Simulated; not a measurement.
# Si2Mo: an energy map of one atom

Aim: for Si2Mo, map the energy of atom 3 (Mo) over a plane.

Program: an electronic-structure code. Level of theory: DFT PBEsol, scalar-relativistic, plane waves, PAW. These are calculated values, not measurements.

2 further runs of the same task are left out: 2 set aside as unsound or not needed. Runs told in other sessions of the task aren't counted.

## 1. The system as given

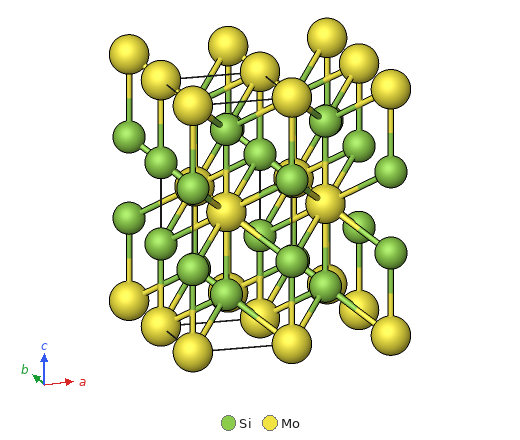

The starting structure, seen slightly off an axis (silicon green, molybdenum yellow). 2×2×1 cells are drawn. Atoms on the faces are drawn again on the opposite ones. The cell drawn here is the conventional one.

As a file:

```xyz
3
Lattice="-1.5950 1.5950 3.9107 1.5950 -1.5950 3.9107 1.5950 1.5950 -3.9107" Properties=species:S:1:pos:R:3 pbc="T T T"
Si    0.0000    0.0000    2.6206
Si    0.0000    0.0000    5.2008
Mo    0.0000    0.0000    0.0000
```

It is the result of an earlier relaxation at this level (volume 13.27 Å³/atom; gap on the mesh: none (metal)).

## 2. Zero of energy

Reference values: F = -6142.2680 eV; pressure -0.01 GPa; largest force 0.004 eV/Å; gap on the mesh none (metal). It was computed beforehand with the settings of the runs below.

## 3. The scan: an energy map of one atom

Atom 3 (Mo) is moved by p along (0.707, 0.707, 0.000) and q along (0.000, 0.000, 1.000) (Å), all else fixed; its images in the other cells move with it. Points alike by symmetry are run once.

## 4. p = -0.300, q = -0.300

The input, input.yaml:

```yaml
crystal:
  lattice:
    - [-1.5950350805, 1.5950350805, 3.910692]
    - [1.5950350805, -1.5950350805, 3.910692]
    - [1.5950350805, 1.5950350805, -3.910692]
  atoms:
    - { symbol: Si, position: [0.3350596655, 0.3350596655, 0.0] }
    - { symbol: Si, position: [0.6649403345, 0.6649403345, 0.0] }
    - { symbol: Mo, position: [-0.1048539907, -0.1048539907, -0.1329952156] }
basis:
  ecutwfc: 420
kpoints:
  mp_grid: { grid: [20, 20, 20] }
hamiltonian:
  xc: pbesol
scf:
  occupations: { method: gaussian, width: 0.15 }
output:
  forces: true
  stress: true
  eigenvalues: true
```

Started as:

```
dft run input.yaml --threads 2 --pin off --max-ram 5120MiB --backend cpu --events-out ev --progress --plain --runs-dir out
```

The program printed, shortened:

```text
Warning: RAYON_NUM_THREADS=2 ignored (pool sized by the plan → 2); use --threads N
[...]
Pseudopotentials: kind: paw
Pseudopotential: Si, paw, valence charge 4, recommended cutoff 420 eV (normal), Si.paw
Pseudopotential: Mo, paw, valence charge 14, recommended cutoff 420 eV (normal), Mo.paw
Functional definition: PBEsol
[...]
Crystal: 3 atoms, lattice volume = 39.797 Å³
Basis set: ecut = 420 eV, 769 PW (Γ), FFT grids on a1+a3, a2+a3, a3, exchange–correlation on 48×48×64 points (8 copies of the dense FFT grid, shifted against one another)
Bands: 15, of which v1, the nominal top of the filled ones, is band 11 counted from 1 (10 counted from 0)
Symmetry: 2 space group operations
Space group: Cm (ITA 8), of the structure as read, at distance tolerance 3.4e-5 Å
k-points: 2112 of 8000 (time reversal used)
[...]
SCF iter   1: F=—  HF=-6141.061390 eV  |F-HF|=—  |Δ(HF+E_count)|=         —  Δρ=5.87e-3  dr2=8.49e-3  ethr=1.77e-3  ⟨swp⟩=5.0  Hψ=177743  notcnv=0
[...]
SCF iter   6: F=-6141.059307 eV  HF=-6141.059307 eV  |F-HF|=1.75e-9  |Δ(HF+E_count)|=   4.59e-8  Δρ=4.97e-6  dr2=6.53e-9  ethr=4.55e-10  ⟨swp⟩=4.2  Hψ=108492  notcnv=0
[...]
SCF converged after 6 iterations
Free energy (F): -6141.059307 eV
[...]
E sigma→0 (E₀):  -6141.058233 eV
Entropy (-TS):   -0.002148 eV (-0.716 meV/atom)
Fermi energy:    16.038953 eV
[...]
--- Forces (eV/Å), atoms counted from 1 ---
  atom   1  Si    -2.75046077    -2.75046077    -2.64013903
  atom   2  Si    -0.29660695    -0.29660695    -2.22704493
  atom   3  Mo     3.04708070     3.04708070     4.86717810
[...]
--- Stress (GPa, compression-positive) ---
       13.547707       9.853283       8.100909
        9.853283      13.547707       8.100909
        8.100908       8.100908      18.916331
  P = ⅓ Tr σ = 15.3372 GPa (153.372 kbar)
--- Band table (eV; the first three rows and the last of 2112) ---
  k-point 0: bands = ["-44.4368", "-18.7306", "-18.6138", "-18.5397", "2.6209", "9.5054", "12.4526", "12.4577", "13.3996", "13.5473", "16.0390", "18.6632", "18.6992", "20.0364", "20.1455"]
[...]
```

Run time: 42 s. Hardware: 2 threads of Arm Neoverse V2, shared host; peak memory 1.5 GiB.

## 5. Point p = -0.300, q = 0.000

input.yaml, as its differences from that of step 4:

```diff
@@ -8,3 +8,3 @@
     - { symbol: Si, position: [0.6649403345, 0.6649403345, 0.0] }
-    - { symbol: Mo, position: [-0.1048539907, -0.1048539907, -0.1329952156] }
+    - { symbol: Mo, position: [-0.0664976078, -0.0664976078, -0.1329952156] }
 basis:
```

Started as:

```
dft run input.yaml --threads 2 --pin off --max-ram 5120MiB --backend cpu --events-out ev --progress --plain --runs-dir out
```

The program printed, shortened:

```text
[...]
SCF converged after 6 iterations
Free energy (F): -6141.762536 eV
[...]
E sigma→0 (E₀):  -6141.761173 eV
Entropy (-TS):   -0.002724 eV (-0.908 meV/atom)
Fermi energy:    16.048920 eV
[...]
--- Forces (eV/Å), atoms counted from 1 ---
  atom   1  Si    -1.31296503    -1.31296503    -0.57630380
  atom   2  Si    -1.31296503    -1.31296503     0.57630380
  atom   3  Mo     2.62593885     2.62593885     0.00000000
[...]
--- Stress (GPa, compression-positive) ---
        7.291757       8.325645       0.000000
        8.325645       7.291757       0.000000
        0.000000       0.000000       5.518028
  P = ⅓ Tr σ = 6.7005 GPa (67.005 kbar)
--- Band table (eV; the first three rows and the last of 1166) ---
  k-point 0: bands = ["-44.4624", "-18.7000", "-18.6076", "-18.5495", "2.5879", "9.6440", "12.4914", "12.7128", "13.5179", "13.5811", "16.2388", "18.4711", "18.8557", "19.8612", "20.0963"]
[...]
```

It took 23 s on 2 threads of Arm Neoverse V2, shared host; peak memory 0.98 GiB.

## 6. Point p = 0.000, q = -0.300

input.yaml, as its differences from that of step 5:

```diff
@@ -8,3 +8,3 @@
     - { symbol: Si, position: [0.6649403345, 0.6649403345, 0.0] }
-    - { symbol: Mo, position: [-0.0664976078, -0.0664976078, -0.1329952156] }
+    - { symbol: Mo, position: [-0.038356383, -0.038356383, 0.0] }
 basis:
```

Started as:

```
dft run input.yaml --threads 2 --pin off --max-ram 5120MiB --backend cpu --events-out ev --progress --plain --runs-dir out
```

The program printed, shortened:

```text
Warning: RAYON_NUM_THREADS=2 ignored (pool sized by the plan → 2); use --threads N
[...]
Pseudopotentials: kind: paw
Pseudopotential: Si, paw, valence charge 4, recommended cutoff 420 eV (normal), Si.paw
Pseudopotential: Mo, paw, valence charge 14, recommended cutoff 420 eV (normal), Mo.paw
Functional definition: PBEsol
[...]
Crystal: 3 atoms, lattice volume = 39.797 Å³
Basis set: ecut = 420 eV, 769 PW (Γ), FFT grids on a1+a3, a2+a3, a3, exchange–correlation on 48×48×64 points (8 copies of the dense FFT grid, shifted against one another)
Bands: 15, of which v1, the nominal top of the filled ones, is band 11 counted from 1 (10 counted from 0)
Symmetry: 8 space group operations
Space group: I4mm (ITA 107), of the structure as read, at distance tolerance 3.4e-5 Å
k-points: 641 of 8000 (time reversal used)
[...]
SCF iter   1: F=—  HF=-6141.646247 eV  |F-HF|=—  |Δ(HF+E_count)|=         —  Δρ=5.60e-3  dr2=9.73e-3  ethr=1.77e-3  ⟨swp⟩=5.0  Hψ=54127  notcnv=0
[...]
SCF iter   6: F=-6141.643437 eV  HF=-6141.643437 eV  |F-HF|=2.39e-9  |Δ(HF+E_count)|=   7.37e-8  Δρ=4.45e-6  dr2=6.60e-9  ethr=4.55e-10  ⟨swp⟩=4.8  Hψ=38545  notcnv=0
[...]
SCF converged after 6 iterations
Free energy (F): -6141.643437 eV
[...]
E sigma→0 (E₀):  -6141.641862 eV
Entropy (-TS):   -0.003150 eV (-1.050 meV/atom)
Fermi energy:    16.075749 eV
[...]
--- Forces (eV/Å), atoms counted from 1 ---
  atom   1  Si    -0.00000000     0.00000000    -1.72549779
  atom   2  Si     0.00000000     0.00000000    -2.65352121
  atom   3  Mo    -0.00000000    -0.00000000     4.37899566
[...]
--- Stress (GPa, compression-positive) ---
        5.305419       0.000000      -0.000000
        0.000000       5.305419       0.000000
       -0.000000       0.000000      15.000615
  P = ⅓ Tr σ = 8.5372 GPa (85.372 kbar)
--- Band table (eV; the first three rows and the last of 641) ---
  k-point 0: bands = ["-44.4886", "-18.7333", "-18.6125", "-18.6125", "2.6156", "9.4824", "12.6225", "12.7515", "13.3775", "13.3775", "16.2562", "18.9787", "19.3999", "19.5804", "19.5804"]
[...]
```

Run time: 13 s. Hardware: 2 threads of Arm Neoverse V2, shared host; peak memory 0.67 GiB.

## 7. At p = -0.300, q = -0.150

input.yaml, as its differences from that of step 6:

```diff
@@ -8,3 +8,3 @@
     - { symbol: Si, position: [0.6649403345, 0.6649403345, 0.0] }
-    - { symbol: Mo, position: [-0.038356383, -0.038356383, 0.0] }
+    - { symbol: Mo, position: [-0.0856757993, -0.0856757993, -0.1329952156] }
 basis:
```

Started as:

```
dft run input.yaml --threads 2 --pin off --max-ram 5120MiB --backend cpu --events-out ev --progress --plain --runs-dir out
```

The program printed, shortened:

```text
[...]
SCF converged after 6 iterations
Free energy (F): -6141.591605 eV
[...]
E sigma→0 (E₀):  -6141.590249 eV
Entropy (-TS):   -0.002711 eV (-0.904 meV/atom)
Fermi energy:    16.058761 eV
[...]
--- Forces (eV/Å), atoms counted from 1 ---
  atom   1  Si    -1.97439961    -1.97439961    -1.64800617
  atom   2  Si    -0.76091751    -0.76091751    -0.65181266
  atom   3  Mo     2.73533783     2.73533783     2.29980863
[...]
--- Stress (GPa, compression-positive) ---
        8.877371       8.692276       4.493225
        8.692276       8.877371       4.493225
        4.493224       4.493224       8.817349
  P = ⅓ Tr σ = 8.8574 GPa (88.574 kbar)
--- Band table (eV; the first three rows and the last of 2112) ---
  k-point 0: bands = ["-44.4544", "-18.7075", "-18.6060", "-18.5455", "2.5957", "9.6082", "12.4828", "12.6455", "13.4866", "13.5741", "16.1902", "18.5204", "18.8000", "19.9638", "20.0833"]
[...]
```

It took 42 s on 2 threads of Arm Neoverse V2, shared host; peak memory 1.5 GiB.

## 8. Point p = -0.150, q = -0.300

input.yaml, as its differences from that of step 7:

```diff
@@ -8,3 +8,3 @@
     - { symbol: Si, position: [0.6649403345, 0.6649403345, 0.0] }
-    - { symbol: Mo, position: [-0.0856757993, -0.0856757993, -0.1329952156] }
+    - { symbol: Mo, position: [-0.0716051869, -0.0716051869, -0.0664976078] }
 basis:
```

Started as:

```
dft run input.yaml --threads 2 --pin off --max-ram 5120MiB --backend cpu --events-out ev --progress --plain --runs-dir out
```

The program printed, shortened:

```text
Warning: RAYON_NUM_THREADS=2 ignored (pool sized by the plan → 2); use --threads N
[...]
Pseudopotentials: kind: paw
Pseudopotential: Si, paw, valence charge 4, recommended cutoff 420 eV (normal), Si.paw
Pseudopotential: Mo, paw, valence charge 14, recommended cutoff 420 eV (normal), Mo.paw
Functional definition: PBEsol
[...]
Crystal: 3 atoms, lattice volume = 39.797 Å³
Basis set: ecut = 420 eV, 769 PW (Γ), FFT grids on a1+a3, a2+a3, a3, exchange–correlation on 48×48×64 points (8 copies of the dense FFT grid, shifted against one another)
Bands: 15, of which v1, the nominal top of the filled ones, is band 11 counted from 1 (10 counted from 0)
Symmetry: 2 space group operations
Space group: Cm (ITA 8), of the structure as read, at distance tolerance 3.4e-5 Å
k-points: 2112 of 8000 (time reversal used)
[...]
SCF iter   1: F=—  HF=-6141.511697 eV  |F-HF|=—  |Δ(HF+E_count)|=         —  Δρ=5.56e-3  dr2=8.96e-3  ethr=1.77e-3  ⟨swp⟩=5.0  Hψ=178855  notcnv=0
[...]
SCF iter   6: F=-6141.509219 eV  HF=-6141.509219 eV  |F-HF|=3.21e-9  |Δ(HF+E_count)|=   8.12e-8  Δρ=4.58e-6  dr2=7.57e-9  ethr=4.55e-10  ⟨swp⟩=4.6  Hψ=119801  notcnv=0
[...]
SCF converged after 6 iterations
Free energy (F): -6141.509219 eV
[...]
E sigma→0 (E₀):  -6141.507755 eV
Entropy (-TS):   -0.002929 eV (-0.976 meV/atom)
Fermi energy:    16.067353 eV
[...]
--- Forces (eV/Å), atoms counted from 1 ---
  atom   1  Si    -1.20186679    -1.20186679    -1.93432040
  atom   2  Si    -0.10112624    -0.10112624    -2.55415383
  atom   3  Mo     1.30299965     1.30299965     4.48845205
[...]
--- Stress (GPa, compression-positive) ---
        7.383069       2.512026       3.769955
        2.512026       7.383069       3.769955
        3.769955       3.769955      15.840304
  P = ⅓ Tr σ = 10.2021 GPa (102.021 kbar)
--- Band table (eV; the first three rows and the last of 2112) ---
  k-point 0: bands = ["-44.4743", "-18.7299", "-18.6124", "-18.5933", "2.6168", "9.4885", "12.5800", "12.6689", "13.3828", "13.4255", "16.1893", "18.8973", "19.1782", "19.7000", "19.7645"]
[...]
```

It took 43 s on 2 threads of Arm Neoverse V2, shared host; peak memory 1.5 GiB.

## 9. Point p = -0.150, q = 0.000

input.yaml, as its differences from that of step 8:

```diff
@@ -8,3 +8,3 @@
     - { symbol: Si, position: [0.6649403345, 0.6649403345, 0.0] }
-    - { symbol: Mo, position: [-0.0716051869, -0.0716051869, -0.0664976078] }
+    - { symbol: Mo, position: [-0.0332488039, -0.0332488039, -0.0664976078] }
 basis:
@@ -21 +21,5 @@
   eigenvalues: true
+  write_density: true
+  write_potential: true
+  elf: true
+  volumetric_format: npy
```

Started as:

```
dft run input.yaml --threads 2 --pin off --max-ram 5120MiB --backend cpu --events-out ev --progress --plain --runs-dir out
```

The program printed, shortened:

```text
[...]
SCF converged after 6 iterations
Free energy (F): -6142.151527 eV
[...]
E sigma→0 (E₀):  -6142.150174 eV
Entropy (-TS):   -0.002706 eV (-0.902 meV/atom)
Fermi energy:    16.066722 eV
[...]
--- Forces (eV/Å), atoms counted from 1 ---
  atom   1  Si    -0.56498590    -0.56498590    -0.13214187
  atom   2  Si    -0.56498590    -0.56498590     0.13214187
  atom   3  Mo     1.12997524     1.12997524     0.00000000
[...]
--- Stress (GPa, compression-positive) ---
        1.860842       2.142604       0.000000
        2.142604       1.860842       0.000000
        0.000000       0.000000       1.213627
  P = ⅓ Tr σ = 1.6451 GPa (16.451 kbar)
--- Band table (eV; the first three rows and the last of 1166) ---
  k-point 0: bands = ["-44.5100", "-18.7102", "-18.6213", "-18.6082", "2.5868", "9.6256", "12.6338", "12.8840", "13.4648", "13.4796", "16.3974", "18.9973", "19.1757", "19.7256", "19.7584"]
[...]
```

Wall time 41 s (2 threads of Arm Neoverse V2, shared host); peak memory 0.98 GiB.

Axes a, b and c in the maps are those of this run's conventional cell (a, b, c = 4.511, 7.821, 4.511 Å).

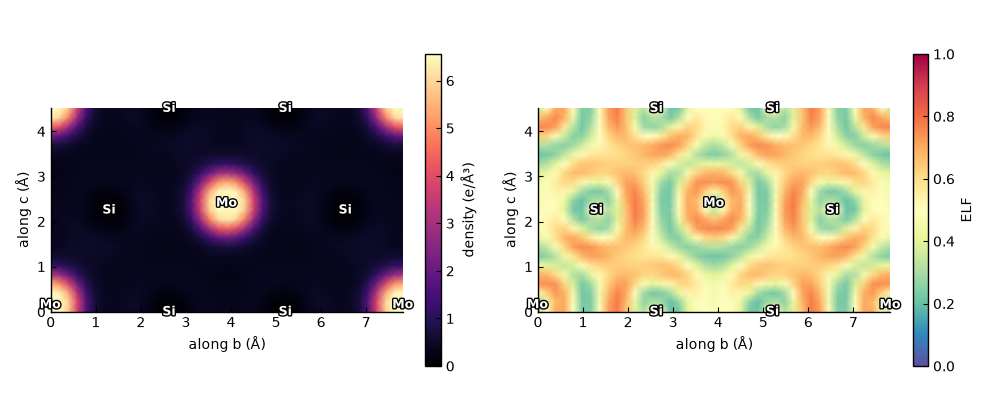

Density (left) and ELF (right) in a lattice plane of the grid's cell (edges 7.82 and 4.51 Å, at 0.000 of the third edge), which holds Si and Mo. Only atoms in the plane are labelled. Both are smooth fields of the valence electrons: close to the nuclei they are not physical.

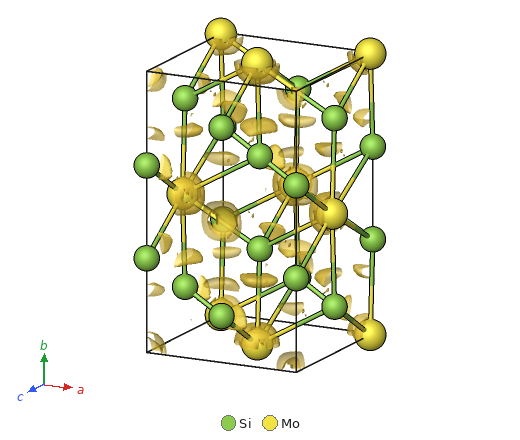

Surface of ELF = 0.72, drawn in one cell.

Outside the cores ELF peaks at 0.78 on the Si–Mo line, 0.9 Å from Si.

## 10. p = 0.000, q = -0.150

input.yaml, as its differences from that of step 9:

```diff
@@ -8,3 +8,3 @@
     - { symbol: Si, position: [0.6649403345, 0.6649403345, 0.0] }
-    - { symbol: Mo, position: [-0.0332488039, -0.0332488039, -0.0664976078] }
+    - { symbol: Mo, position: [-0.0191781915, -0.0191781915, 0.0] }
 basis:
@@ -21,5 +21 @@
   eigenvalues: true
-  write_density: true
-  write_potential: true
-  elf: true
-  volumetric_format: npy
```

Started as:

```
dft run input.yaml --threads 2 --pin off --max-ram 5120MiB --backend cpu --events-out ev --progress --plain --runs-dir out
```

The program printed, shortened:

```text
[...]
SCF converged after 6 iterations
Free energy (F): -6142.117652 eV
[...]
E sigma→0 (E₀):  -6142.116199 eV
Entropy (-TS):   -0.002905 eV (-0.968 meV/atom)
Fermi energy:    16.078964 eV
[...]
--- Forces (eV/Å), atoms counted from 1 ---
  atom   1  Si    -0.00000000     0.00000000    -0.91411002
  atom   2  Si     0.00000000     0.00000000    -1.11559802
  atom   3  Mo    -0.00000000    -0.00000000     2.02969934
[...]
--- Stress (GPa, compression-positive) ---
        1.346382      -0.000000      -0.000000
       -0.000000       1.346382       0.000000
       -0.000000       0.000000       3.662475
  P = ⅓ Tr σ = 2.1184 GPa (21.184 kbar)
--- Band table (eV; the first three rows and the last of 641) ---
  k-point 0: bands = ["-44.5163", "-18.7181", "-18.6233", "-18.6233", "2.5933", "9.5838", "12.6680", "12.8961", "13.4283", "13.4283", "16.4132", "19.1841", "19.2674", "19.6269", "19.6269"]
[...]
```

Wall time 13 s (2 threads of Arm Neoverse V2, shared host); peak memory 0.67 GiB.

## 11. Point p = -0.150, q = -0.150

input.yaml, as its differences from that of step 10:

```diff
@@ -8,3 +8,3 @@
     - { symbol: Si, position: [0.6649403345, 0.6649403345, 0.0] }
-    - { symbol: Mo, position: [-0.0191781915, -0.0191781915, 0.0] }
+    - { symbol: Mo, position: [-0.0524269954, -0.0524269954, -0.0664976078] }
 basis:
```

Started as:

```
dft run input.yaml --threads 2 --pin off --max-ram 5120MiB --backend cpu --events-out ev --progress --plain --runs-dir out
```

The program printed, shortened:

```text
Warning: RAYON_NUM_THREADS=2 ignored (pool sized by the plan → 2); use --threads N
[...]
Pseudopotentials: kind: paw
Pseudopotential: Si, paw, valence charge 4, recommended cutoff 420 eV (normal), Si.paw
Pseudopotential: Mo, paw, valence charge 14, recommended cutoff 420 eV (normal), Mo.paw
Functional definition: PBEsol
[...]
Crystal: 3 atoms, lattice volume = 39.797 Å³
Basis set: ecut = 420 eV, 769 PW (Γ), FFT grids on a1+a3, a2+a3, a3, exchange–correlation on 48×48×64 points (8 copies of the dense FFT grid, shifted against one another)
Bands: 15, of which v1, the nominal top of the filled ones, is band 11 counted from 1 (10 counted from 0)
Symmetry: 2 space group operations
Space group: Cm (ITA 8), of the structure as read, at distance tolerance 3.4e-5 Å
k-points: 2112 of 8000 (time reversal used)
[...]
SCF iter   1: F=—  HF=-6141.998078 eV  |F-HF|=—  |Δ(HF+E_count)|=         —  Δρ=5.10e-3  dr2=6.53e-3  ethr=1.77e-3  ⟨swp⟩=5.0  Hψ=178711  notcnv=0
[...]
SCF iter   6: F=-6141.996448 eV  HF=-6141.996448 eV  |F-HF|=1.33e-9  |Δ(HF+E_count)|=   4.06e-8  Δρ=3.63e-6  dr2=4.04e-9  ethr=4.55e-10  ⟨swp⟩=4.5  Hψ=116957  notcnv=0
[...]
SCF converged after 6 iterations
Free energy (F): -6141.996448 eV
[...]
E sigma→0 (E₀):  -6141.994926 eV
Entropy (-TS):   -0.003043 eV (-1.014 meV/atom)
Fermi energy:    16.072606 eV
[...]
--- Forces (eV/Å), atoms counted from 1 ---
  atom   1  Si    -0.85939809    -0.85939809    -1.08387693
  atom   2  Si    -0.31630767    -0.31630767    -1.00719002
  atom   3  Mo     1.17571101     1.17571101     2.09105569
[...]
--- Stress (GPa, compression-positive) ---
        3.253540       2.225026       2.092400
        2.225026       3.253540       2.092400
        2.092399       2.092399       4.820706
  P = ⅓ Tr σ = 3.7759 GPa (37.759 kbar)
--- Band table (eV; the first three rows and the last of 2112) ---
  k-point 0: bands = ["-44.5003", "-18.7141", "-18.6181", "-18.6039", "2.5938", "9.5901", "12.6193", "12.8283", "13.4440", "13.4669", "16.3449", "19.0438", "19.0690", "19.7456", "19.7647"]
[...]
```

Run time: 42 s. Hardware: 2 threads of Arm Neoverse V2, shared host; peak memory 1.5 GiB.

## 12. Results of the scan

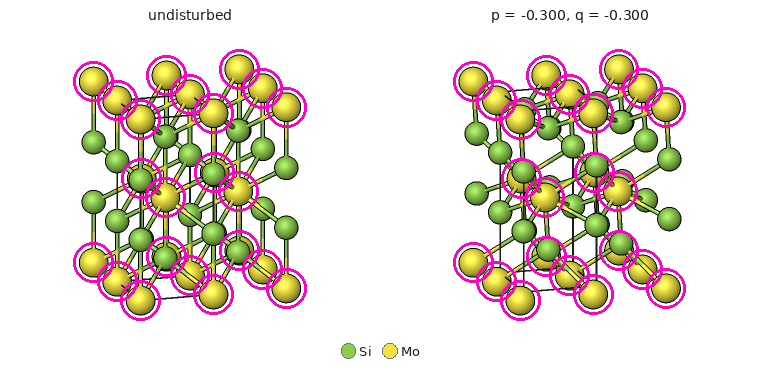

The undisturbed cell and the costliest point of the scan, at one scale, with neighbouring cells. Atom 3 and its images are ringed.

Energy above the undisturbed cell in eV/cell; points alike by symmetry are filled in, and a dash was not computed:

```
 p \ q  -0.300  -0.150  0.000  0.150  0.300
-0.300   1.209   0.676  0.505  0.676  1.209
-0.150   0.759   0.272  0.116  0.272  0.759
 0.000   0.625   0.150  0.000  0.150  0.625
 0.150   0.759   0.272  0.116  0.272  0.759
 0.300   1.209   0.676  0.505  0.676  1.209
```

Pressure in GPa:

```csv
p \ q,-0.300,-0.150,0.000,0.150,0.300
-0.300,15.3,8.9,6.7,8.9,15.3
-0.150,10.2,3.8,1.6,3.8,10.2
0.000,8.5,2.1,0.0,2.1,8.5
0.150,10.2,3.8,1.6,3.8,10.2
0.300,15.3,8.9,6.7,8.9,15.3
```

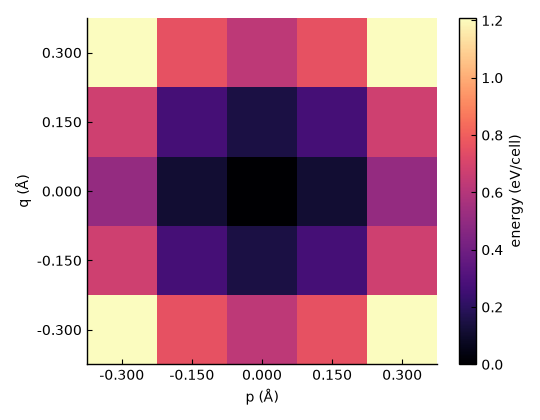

The energy map; blank cells were not computed.

## 13. Summary of results

| quantity | value |
| --- | --- |
| highest point | 1.209 eV/cell at (p, q) = (-0.300, -0.300) |
| lowest point away from the origin | 0.116 eV/cell at (-0.150, 0.000) |

The undisturbed cell is the lowest computed point. Read as harmonic, the points at ±0.150 Å give force constants of 10.35 eV/Å² along p and 13.36 eV/Å² along q: the atom moves more easily along p.
